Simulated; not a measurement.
**Band gap of LiGaO2 (Pna2_1) from density functionals to GW**

Wanted: a ladder of band gaps for LiGaO2 (Pna2_1), from density functionals to G0W0.

Method: density functionals, hybrids and G0W0, plane waves, PAW.

## (1) The starting structure

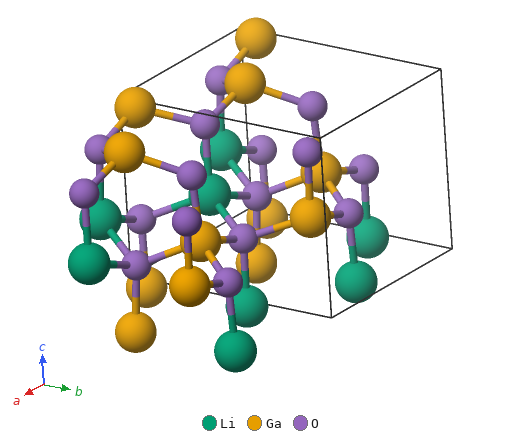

The cell as given, slightly off an axis (lithium teal, gallium orange, oxygen purple). 2×1×1 cells are drawn. Some periodic images of atoms are drawn too.

The cell and positions come from the Crystallography Open Database and are kept as given unless a step says otherwise.

The logs state that the PAW files were generated under PBE.

## (2) LDA on the 4×4×6 mesh

Levels along a band path and on the mesh show where this functional puts the band edges.

This step: DFT, LDA, plane waves, PAW; PAW set soft_1.

File input.yaml:

```yaml
crystal:
  lattice:
    - [5.395, 0.0, 0.0]
    - [0.0, 6.367, 0.0]
    - [0.0, 0.0, 5.005]
  atoms:
    - { symbol: Li, position: [0.418, 0.128, 0.51] }
    - { symbol: Li, position: [0.582, 0.872, 0.01] }
    - { symbol: Li, position: [0.082, 0.628, 0.01] }
    - { symbol: Li, position: [0.918, 0.372, 0.51] }
    - { symbol: Ga, position: [0.08226, 0.12627, 0.0] }
    - { symbol: Ga, position: [0.91774, 0.87373, 0.5] }
    - { symbol: Ga, position: [0.41774, 0.62627, 0.5] }
    - { symbol: Ga, position: [0.58226, 0.37373, 0.0] }
    - { symbol: O, position: [0.0682, 0.1117, 0.3695] }
    - { symbol: O, position: [0.9318, 0.8883, 0.8695] }
    - { symbol: O, position: [0.4318, 0.6117, 0.8695] }
    - { symbol: O, position: [0.5682, 0.3883, 0.3695] }
    - { symbol: O, position: [0.4069, 0.1376, 0.8937] }
    - { symbol: O, position: [0.5931, 0.8624, 0.3937] }
    - { symbol: O, position: [0.0931, 0.6376, 0.3937] }
    - { symbol: O, position: [0.9069, 0.3624, 0.8937] }
kpoints:
  mp_grid: { grid: [4, 4, 6] }
  band_path:
    path:
      - [[0.0, 0.0, 0.0], [0.5, 0.0, 0.0], [0.5, 0.5, 0.0], [0.0, 0.5, 0.0], [0.0, 0.0, 0.0], [0.0, 0.0, 0.5], [0.5, 0.0, 0.5], [0.5, 0.5, 0.5], [0.0, 0.5, 0.5], [0.0, 0.0, 0.5]]
      - [[0.5, 0.0, 0.0], [0.5, 0.0, 0.5]]
      - [[0.0, 0.5, 0.0], [0.0, 0.5, 0.5]]
      - [[0.5, 0.5, 0.0], [0.5, 0.5, 0.5]]
    npoints: 10
hamiltonian:
  xc: lda
  pseudopotentials: { kind: paw, paw: { folder: soft_1 }, xc_functional: pbe }
scf:
  occupations: { method: fermi_dirac, width: 0.02 }
  n_extra_bands: 9
output:
  eigenvalues: true
  write_density: true
  write_potential: true
  elf: true
  volumetric_format: npy
```

On the command line:

```bash
$ dft run input.yaml --threads 3 --pin off --max-ram 92160MiB --backend cuda --events-out ev --progress --plain --runs-dir out --devices 1 --max-vram 13GiB
```

Numbers of over 12 decimals in the logs are rounded to 6 here.

The log of the run:

```text
scf.n_extra_bands = 9 over 56 filled bands (N_el = 112.0): the run solves 65 bands
GPUs: using 1 of 1 available (devices: 1).
Engine: dft, x86_64-unknown-linux-gnu
Pseudopotentials: kind: paw
Pseudopotential: Li, paw, valence charge 3, recommended cutoff 420 eV (normal), soft_1/Li.paw
Pseudopotential: Ga, paw, valence charge 13, recommended cutoff 420 eV (normal), soft_1/Ga.paw
Pseudopotential: O, paw, valence charge 6, recommended cutoff 420 eV (normal), soft_1/O.paw
Functional definition: SPW92
  exchange = slater_x
  correlation = pw_c
device memory: the entry about to start is reckoned to put 4.7 GiB on a device that reports 53.1 GiB free (of which the cap on the GPU budget leaves the run 13.0 GiB)
GPU FFT provider: cuFFT
GPU libraries: cuBLAS 13.8.2, cuFFT 12.4.0, cuSOLVER 12.3.4
Crystal: 16 atoms, lattice volume = 171.922 Å³
Basis set: ecut = 420 eV, 3371 PW (Γ)
Bands: 65, of which v1, the nominal top of the filled ones, is band 56 counted from 1 (55 counted from 0)
Symmetry: 4 space group operations
Space group: Pna21 (ITA 33), of the structure as read, at distance tolerance 5.6e-5 Å
k-points: 36 of 96 (time reversal used)
Non-local potential: Li, projectors of the file, l = 0: 3, l = 1: 2, l = 2: 1
Non-local potential: Ga, projectors of the file, l = 0: 2, l = 1: 2, l = 2: 3, l = 3: 1
Non-local potential: O, projectors of the file, l = 0: 2, l = 1: 2, l = 2: 1
PAW form: soft (Blöchl's): semilocal exchange-correlation on the pseudo side does not see the compensation charge
PAW frozen core: Ga, regenerated for the run's functional, and the local potential with it (the file was generated under x = pbe(κ = 0.804, μ = 0.219515), c = pbe(β = 0.066725))
PAW frozen core: O, regenerated for the run's functional, and the local potential with it (the file was generated under x = pbe(κ = 0.804, μ = 0.219515), c = pbe(β = 0.066725))
PAW one-centre angular grid: Li, 110 points (default); XC on 64 Gauss nodes
PAW one-centre angular grid: Ga, 590 points (default); XC on 64 Gauss nodes
PAW one-centre angular grid: O, 110 points (default); XC on 64 Gauss nodes
Initial density: superposition of atomic densities (chi_scale 0.1, normalization cell, long waves kept (reshape's long-wave potential 0.03 eV rms))
Initial wavefunctions: pseudopotential atomic-orbital guess
GPU buffer pool allocated for 64800 grid points (all kernels)
GPU transforms: local potential and band sums: pruned to the plane-wave sphere, on 40×45×36
Functional: x = slater, c = lda
SCF iter   1: F=—  HF=-20094.360790 eV  |F-HF|=—  |Δ(HF+E_count)|=         —  Δρ=1.14e-1  dr2=1.08e1  ethr=3.10e-3  ⟨swp⟩=6.1  Hψ=8107  notcnv=0
preconditioner: auto → Resta (q_TF=auto, 2.540 Å⁻¹)  ε∞=3.8  [insulator: Δε(μ)=3.937 eV  Ē_g=17.157 eV  σ=0.020 eV  W_gap=1.00  n_scr=44 (ndim 8)  ℏωp=28.9 eV  f_vac=0.000  D(μ)=0.00/eV (n_scr^D=0)  ε∞_Penn≈3.8]
SCF iter   2: F=—  HF=-20091.108371 eV  |F-HF|=—  |Δ(HF+E_count)|=    3.25e0  Δρ=4.79e-2  dr2=2.20e0  ethr=3.10e-3  ⟨swp⟩=2.2  Hψ=4588  notcnv=0  defer=99
SCF iter   3: F=—  HF=-20090.149294 eV  |F-HF|=—  |Δ(HF+E_count)|=   9.59e-1  Δρ=1.50e-2  dr2=3.19e-1  ethr=1.96e-3  ⟨swp⟩=2.0  Hψ=4050  notcnv=0  defer=99
SCF iter   4: F=—  HF=-20090.010950 eV  |F-HF|=—  |Δ(HF+E_count)|=   1.38e-1  Δρ=5.42e-3  dr2=3.86e-2  ethr=2.85e-4  ⟨swp⟩=2.1  Hψ=4377  notcnv=0  defer=102
SCF iter   5: F=—  HF=-20090.030880 eV  |F-HF|=—  |Δ(HF+E_count)|=   1.99e-2  Δρ=3.80e-3  dr2=1.68e-2  ethr=3.45e-5  ⟨swp⟩=2.2  Hψ=4246  notcnv=0  defer=102
SCF iter   6: F=—  HF=-20090.026041 eV  |F-HF|=—  |Δ(HF+E_count)|=   4.84e-3  Δρ=5.83e-4  dr2=3.07e-4  ethr=1.50e-5  ⟨swp⟩=2.1  Hψ=4181  notcnv=0  defer=102
SCF iter   7: F=—  HF=-20090.026171 eV  |F-HF|=—  |Δ(HF+E_count)|=   1.30e-4  Δρ=1.24e-4  dr2=1.90e-5  ethr=2.74e-7  ⟨swp⟩=2.0  Hψ=3677  notcnv=0  defer=102
SCF iter   8: F=—  HF=-20090.026542 eV  |F-HF|=—  |Δ(HF+E_count)|=   3.72e-4  Δρ=3.88e-5  dr2=2.12e-6  ethr=1.70e-8  ⟨swp⟩=2.1  Hψ=3881  notcnv=0  defer=102
SCF iter   9: F=—  HF=-20090.026542 eV  |F-HF|=—  |Δ(HF+E_count)|=   3.63e-8  Δρ=2.80e-5  dr2=1.05e-6  ethr=1.89e-9  ⟨swp⟩=2.0  Hψ=4110  notcnv=0  defer=102
SCF iter  10: F=—  HF=-20090.026542 eV  |F-HF|=—  |Δ(HF+E_count)|=   1.61e-7  Δρ=1.06e-5  dr2=1.50e-7  ethr=9.35e-10  ⟨swp⟩=2.1  Hψ=2771  notcnv=0  defer=102
SCF iter  11: F=-20090.026542 eV  HF=-20090.026542 eV  |F-HF|=5.12e-9  |Δ(HF+E_count)|=   2.16e-8  Δρ=2.26e-6  dr2=6.86e-9  ethr=8.93e-11  ⟨swp⟩=9.3  Hψ=6305  notcnv=0
SCF 1 converged in 11 iterations: F = -20090.026542 eV  dr2 = 6.86e-9
[...]
device memory: the entry about to start is reckoned to put 3.9 GiB on a device that reports 52.5 GiB free (of which the cap on the GPU budget leaves the run 13.0 GiB)
NSCF: frozen V_eff on 124 k-points
SCF converged after 11 iterations
Free energy (F): -20090.026542 eV
Harris-Foulkes:  -20090.026542 eV  (|F-HF|=5.12e-9)
Internal energy: -20090.026542 eV  (E = F + TS)
E sigma→0 (E₀):  -20090.026542 eV
Fermi energy:    6.030747 eV
--- Per-component energies (eV) ---
  E_band       = -679.247990
  E_kinetic    = 1860.917708
  E_local      = -9749.814825  (includes V_loc(G=0)·N_el)
  E_nonlocal   = 15.162993
  E_hartree    = 5152.940978
  E_xc         = -848.462995
  E_vxc        = -993.847649  (∫ρ·V_xc dr)
  E_paw        = -8995.606825  (= ΣΔE_a)
  E_vpaw       = -2117.555416  (= ΣTr[D̂ρ^β])
  E_aug_tail   = 0.006506  (compensation charges beyond the density's cutoff)
  E_ewald      = -7532.859378
  E_core_change = 7.689297  (= ΣΔE_core)
  E_smearing   = -0.000000  (= −TS)
  E_closure    = 0.000000  (closes the sum)
  Σ components = -20090.026542   (vs F -20090.026542, Δ=0.00e0)
--- Band table (eV; the first three rows and the last of 36) ---
  k-point 0: bands = [... 52 lower, 3.9010, 4.2851, 4.3176, 4.3434, 7.7081, 10.9204, 11.4022, 12.4031, ... 5 higher]
  k-point 1: bands = [... 52 lower, 3.9155, 4.0292, 4.2452, 4.2849, 8.0834, 10.7913, 11.2284, 12.3081, ... 5 higher]
  k-point 2: bands = [... 52 lower, 3.9737, 3.9787, 4.1386, 4.1972, 8.9077, 10.4236, 11.1313, 12.0039, ... 5 higher]
  k-point 35: bands = [... 52 lower, 3.8815, 3.8815, 3.8893, 3.8893, 11.0320, 11.0320, 11.1364, 11.1364, ... 5 higher]
```

Run time: 14 s. Hardware: 1 × NVIDIA H100 80GB HBM3 (shared by 6 runs) with 3 threads of AMD EPYC 7R13 (Zen 3), shared host; peak memory 1.1 GiB.

This step gave:

```yaml
filled_bands: 56
gap: 3.365 eV
valence_top_at: Γ
conduction_bottom_at: Γ
least_direct_gap: 3.365 eV
```

Over mesh and path the gap is 3.365 eV, direct, at k = Γ.

## (3) LDA+SOC on the 4×4×6 mesh

This run has two-component orbitals with spin-orbit coupling.

This step: DFT, LDA with spin-orbit coupling, plane waves, PAW; PAW set soft_1.

input.yaml: that of step 2 with these lines changed.

```diff
@@ -26,18 +26,21 @@
     path:
-      - [[0.0, 0.0, 0.0], [0.5, 0.0, 0.0], [0.5, 0.5, 0.0], [0.0, 0.5, 0.0], [0.0, 0.0, 0.0], [0.0, 0.0, 0.5], [0.5, 0.0, 0.5], [0.5, 0.5, 0.5], [0.0, 0.5, 0.5], [0.0, 0.0, 0.5]]
-      - [[0.5, 0.0, 0.0], [0.5, 0.0, 0.5]]
-      - [[0.0, 0.5, 0.0], [0.0, 0.5, 0.5]]
-      - [[0.5, 0.5, 0.0], [0.5, 0.5, 0.5]]
-    npoints: 10
+      - [0.0, 0.0, 0.0]
+      - [0.5, 0.0, 0.0]
+      - [0.5, 0.5, 0.0]
+      - [0.0, 0.5, 0.0]
+      - [0.0, 0.0, 0.5]
+      - [0.5, 0.0, 0.5]
+      - [0.5, 0.5, 0.5]
+      - [0.0, 0.5, 0.5]
+    npoints: 1
 hamiltonian:
   xc: lda
-  pseudopotentials: { kind: paw, paw: { folder: soft_1 }, xc_functional: pbe }
+  pseudopotentials: { kind: paw_fr, paw: { folder: soft_1 }, xc_functional: pbe }
 scf:
-  occupations: { method: fermi_dirac, width: 0.02 }
-  n_extra_bands: 9
+  occupations: { method: fixed }
+  n_extra_bands: 18
+magnetization:
+  noncollinear: true
+  spin_orbit: true
 output:
   eigenvalues: true
-  write_density: true
-  write_potential: true
-  elf: true
-  volumetric_format: npy
```

The log of the run:

```text
[...]
GPUs: using 1 of 1 available (devices: 1).
[...]
non-collinear run that drives no moment, with spin-orbit: no starting moment large enough to seed its density (crystal.atoms[].spin), no starting occupations that ask for one, no magnetisation constraint and no magnetic field, so the semilocal B_xc is pinned to zero
[...]
GPU FFT provider: cuFFT
GPU libraries: cuBLAS 13.8.2, cuFFT 12.4.0, cuSOLVER 12.3.4
Crystal: 16 atoms, lattice volume = 171.922 Å³
Basis set: ecut = 420 eV, 3371 PW (Γ)
Bands: 130, of which v1, the nominal top of the filled ones, is band 112 counted from 1 (111 counted from 0)
Symmetry: 4 space group operations + 4 with time reversal
[...]
k-points: 36 of 96 (time reversal used)
Projection manifold: j_resolved (fully-relativistic pseudo-atomic orbitals)
[...]
GPU buffer pool allocated for 64800 grid points (all kernels)
[...]
site 7: m = (+0.0000, +0.0000, +0.0000) μB, |m| = 0.0000 μB  (R = 0.76 Å)
[...]
site 12: m = (+0.0000, +0.0000, +0.0000) μB, |m| = 0.0000 μB  (R = 0.76 Å)
  site 13: m = (+0.0000, +0.0000, +0.0000) μB, |m| = 0.0000 μB  (R = 0.76 Å)
  site 14: m = (+0.0000, +0.0000, +0.0000) μB, |m| = 0.0000 μB  (R = 0.76 Å)
  site 15: m = (+0.0000, +0.0000, +0.0000) μB, |m| = 0.0000 μB  (R = 0.76 Å)
Free energy (F): -20090.323383 eV
[...]
Internal energy: -20090.323383 eV  (E = F + TS)
E sigma→0 (E₀):  -20090.323383 eV
Fermi energy:    4.346016 eV
[...]
--- Band table (eV; the first three rows and the last of 36) ---
  k-point 0: bands = [... 108 lower, 4.3176, 4.3176, 4.3460, 4.3460, 7.7081, 7.7081, 10.9203, 10.9203, ... 14 higher]
  k-point 1: bands = [... 108 lower, 4.2442, 4.2442, 4.2859, 4.2859, 8.0834, 8.0834, 10.7911, 10.7911, ... 14 higher]
  k-point 2: bands = [... 108 lower, 4.1376, 4.1376, 4.1978, 4.1978, 8.9076, 8.9076, 10.4234, 10.4234, ... 14 higher]
  k-point 35: bands = [... 108 lower, 3.8901, 3.8901, 3.8901, 3.8901, 11.0306, 11.0306, 11.0306, 11.0306, ... 14 higher]
[key lines of the parts left out:]
SCF converged after 10 iterations
Magnetization: |M| = 0.0000 μB,  M = (+0.0000, +0.0000, +0.0000) μB
```

The job ended after 16 s (1 × NVIDIA H100 80GB HBM3 (shared by 6 runs) with 3 threads; peak memory 1.1 GiB; 18 s of CPU time).

Numbers from this step:

```yaml
gap: 3.362 eV
valence_top_at: Γ
conduction_bottom_at: Γ
least_direct_gap: 3.362 eV
```

Over mesh and listed points the gap is 3.362 eV, direct, at k = Γ. LDA+SOC against LDA: 3.362 − 3.365 = −0.003 eV, with the same mesh, set of files (read in its fully relativistic form for the spin-orbit run) and cutoff, and both edges at the same k points. The spin-orbit run sees mesh and listed points alone, so its gap is an upper bound: the coupling can move an edge off these points, the more so as this crystal has no centre of inversion, and the change over the zone, its sign included where it is small, is not known.

## (4) r2SCAN on the 4×4×6 mesh

r2SCAN is a meta-GGA: it depends on the kinetic-energy density as well as on the density and its gradient.

This step: DFT, r2SCAN, plane waves, PAW; PAW set soft_1.

input.yaml: that of step 3 with these lines changed.

```diff
@@ -36,11 +36,12 @@
 hamiltonian:
-  xc: lda
-  pseudopotentials: { kind: paw_fr, paw: { folder: soft_1 }, xc_functional: pbe }
+  xc: r2scan
+  pseudopotentials: { kind: paw, paw: { folder: soft_1 } }
 scf:
   occupations: { method: fixed }
-  n_extra_bands: 18
-magnetization:
-  noncollinear: true
-  spin_orbit: true
+  n_extra_bands: 9
 output:
   eigenvalues: true
+  write_density: true
+  write_potential: true
+  elf: true
+  volumetric_format: npy
```

The log of the run:

```text
[...]
GPUs: using 1 of 1 available (devices: 1).
[...]
GPU FFT provider: cuFFT
GPU libraries: cuBLAS 13.8.2, cuFFT 12.4.0, cuSOLVER 12.3.4
Crystal: 16 atoms, lattice volume = 171.922 Å³
Basis set: ecut = 500 eV, 4363 PW (Γ), exchange–correlation on 160×192×160 points (64 copies of the dense FFT grid, shifted against one another)
[...]
--- Band table (eV; the first three rows and the last of 36) ---
  k-point 0: bands = [... 52 lower, 3.8264, 4.2425, 4.2727, 4.3036, 8.3550, 11.7694, 12.2577, 13.2466, ... 5 higher]
  k-point 1: bands = [... 52 lower, 3.8496, 3.9994, 4.2023, 4.2393, 8.7287, 11.6322, 12.0806, 13.1519, ... 5 higher]
  k-point 2: bands = [... 52 lower, 3.9127, 3.9150, 4.0948, 4.1495, 9.5812, 11.2294, 11.9839, 12.8488, ... 5 higher]
  k-point 35: bands = [... 52 lower, 3.8143, 3.8143, 3.8354, 3.8354, 11.8420, 11.8420, 11.9474, 11.9474, ... 5 higher]
[key lines of the parts left out:]
SCF converged after 10 iterations
Free energy (F): -20544.929917 eV
Fermi energy:    4.303635 eV
```

Wall time 16 s (1 × NVIDIA H100 80GB HBM3 (shared by 6 runs) with 3 threads); peak memory 1.3 GiB.

This step gave:

```
gap                  : 4.051 eV
valence top at       : Γ
conduction bottom at : Γ
least direct gap     : 4.051 eV
```

Over mesh and listed points the gap is 4.051 eV, direct, at k = Γ. r2SCAN against LDA: 4.051 − 3.365 = +0.686 eV. The runs also differ in plane-wave cutoff (420 eV and 500 eV), so how much of this comes from the functional alone is not known.

## (5) HSE06 on the 4×2×4 mesh

HSE06 mixes in a quarter of exact exchange at short range.

This step: DFT, HSE06, plane waves, PAW; PAW set soft_1.

input.yaml: that of step 4 with these lines changed.

```diff
@@ -23,3 +23,3 @@
 kpoints:
-  mp_grid: { grid: [4, 4, 6] }
+  mp_grid: { grid: [4, 2, 4] }
   band_path:
@@ -36,3 +36,3 @@
 hamiltonian:
-  xc: r2scan
+  xc: hse06
   pseudopotentials: { kind: paw, paw: { folder: soft_1 } }
```

The log of the run:

```text
[...]
GPUs: using 1 of 1 available (devices: 1).
[...]
davidson cushion auto → on  (no smearing: the cushion is to keep the highest requested band from converging to the state above it; pin scf.eigensolver.cushion to override)
[...]
GPU FFT provider: cuFFT
GPU libraries: cuBLAS 13.8.2, cuFFT 12.4.0, cuSOLVER 12.3.4
Crystal: 16 atoms, lattice volume = 171.922 Å³
Basis set: ecut = 420 eV, 3371 PW (Γ)
[...]
Fermi energy:    3.519026 eV
[...]
--- Band table (eV; the first three rows and the last of 18) ---
  k-point 0: bands = [... 52 lower, 2.9677, 3.4551, 3.4872, 3.5190, 8.6918, 12.2214, 12.7394, 13.5857, ... 5 higher]
  k-point 1: bands = [... 52 lower, 3.0327, 3.0380, 3.3588, 3.4064, 9.4701, 11.9070, 12.3648, 13.3679, ... 5 higher]
  k-point 2: bands = [... 52 lower, 3.1473, 3.1473, 3.2134, 3.2134, 10.9219, 10.9219, 12.6657, 12.6657, ... 5 higher]
  k-point 17: bands = [... 52 lower, 2.9545, 2.9545, 2.9933, 2.9933, 12.2723, 12.2723, 12.3826, 12.3826, ... 5 higher]
[key lines of the parts left out:]
Free energy (F): -20503.977332 eV
```

It took 55 s on 1 × NVIDIA H100 80GB HBM3 (shared by 6 runs) with 3 threads; peak memory 1.7 GiB.

This step gave:

```
gap                     : 5.173 eV
valence top at          : Γ
conduction bottom at    : Γ
least direct gap        : 5.173 eV
exact-exchange fraction : 0.25
```

Over mesh and listed points the gap is 5.173 eV, direct, at k = Γ. HSE06 against LDA: 5.173 − 3.365 = +1.808 eV. The runs also differ in mesh (4×4×6 and 4×2×4), so how much of this comes from the functional alone is not known.

## (6) PBE0 on the 4×2×4 mesh

PBE0 mixes in a quarter of exact exchange at all distances.

This step: DFT, PBE0, plane waves, PAW; PAW set soft_1.

input.yaml: that of step 5 with these lines changed.

```diff
@@ -36,3 +36,3 @@
 hamiltonian:
-  xc: hse06
+  xc: pbe0
   pseudopotentials: { kind: paw, paw: { folder: soft_1 } }
```

The log of the run:

```text
[...]
GPUs: using 1 of 1 available (devices: 1).
[...]
GPU FFT provider: cuFFT
GPU libraries: cuBLAS 13.8.2, cuFFT 12.4.0, cuSOLVER 12.3.4
Crystal: 16 atoms, lattice volume = 171.922 Å³
Basis set: ecut = 420 eV, 3371 PW (Γ)
Bands: 65, of which v1, the nominal top of the filled ones, is band 56 counted from 1 (55 counted from 0)
Symmetry: 4 space group operations
[...]
k-points: 18 of 32 (time reversal used)
[...]
Fermi energy:    3.121083 eV
[...]
--- Band table (eV; the first three rows and the last of 18) ---
  k-point 0: bands = [... 52 lower, 2.5583, 3.0543, 3.0902, 3.1211, 9.0141, 12.5838, 13.1082, 13.9352, ... 5 higher]
  k-point 1: bands = [... 52 lower, 2.6230, 2.6303, 2.9562, 3.0069, 9.8056, 12.2654, 12.7187, 13.7172, ... 5 higher]
  k-point 2: bands = [... 52 lower, 2.7407, 2.7407, 2.8095, 2.8095, 11.2741, 11.2741, 13.0155, 13.0155, ... 5 higher]
  k-point 17: bands = [... 52 lower, 2.5434, 2.5434, 2.5840, 2.5840, 12.6307, 12.6307, 12.7414, 12.7414, ... 5 higher]
[key lines of the parts left out:]
Free energy (F): -20504.956894 eV
```

Wall time 61 s (1 × NVIDIA H100 80GB HBM3 (shared by 6 runs) with 3 threads); peak memory 1.7 GiB; 91 s of CPU time.

This step gave:

* gap: 5.893 eV
* valence top at: Γ
* conduction bottom at: Γ
* least direct gap: 5.893 eV
* exact-exchange fraction: 0.25

Over mesh and listed points the gap is 5.893 eV, direct, at k = Γ. PBE0 against HSE06: 5.893 − 5.173 = +0.720 eV, with the same mesh, files and cutoff, and both edges at the same k points.

[end of part 1 of 2]

[Paths, hosts, dates, memory and timing lines, banners, echoed tables and standing remarks are left out of the program output.]

[Logs are printed without paths, hosts, clocks, repeated set-up lines and the standing remarks that a program may print on its own settings, such as how far it seeks lower states.]

[Runs of the session that timed out or met a known fault of the program may be left out.]

[Cells called generated may have been cut or substituted from an entry of the Crystallography Open Database or the Materials Project.]

[Hosts, paths, dates, database ids (printed as entryN), source tags and the programs' standing remarks are cut or masked in the printed files.]

[Where an RPA ε∞ is given, it is that of the G0W0 mesh and is not shown converged in it. Names of k-points follow the symmetry that the program found, which can be lower than the space group named. Band edges on a path are those of the sampled points; other points can move an edge, and change direct to indirect where valleys lie close.]

[Hybrid gaps are those of their k-mesh and are not shown converged in it.]
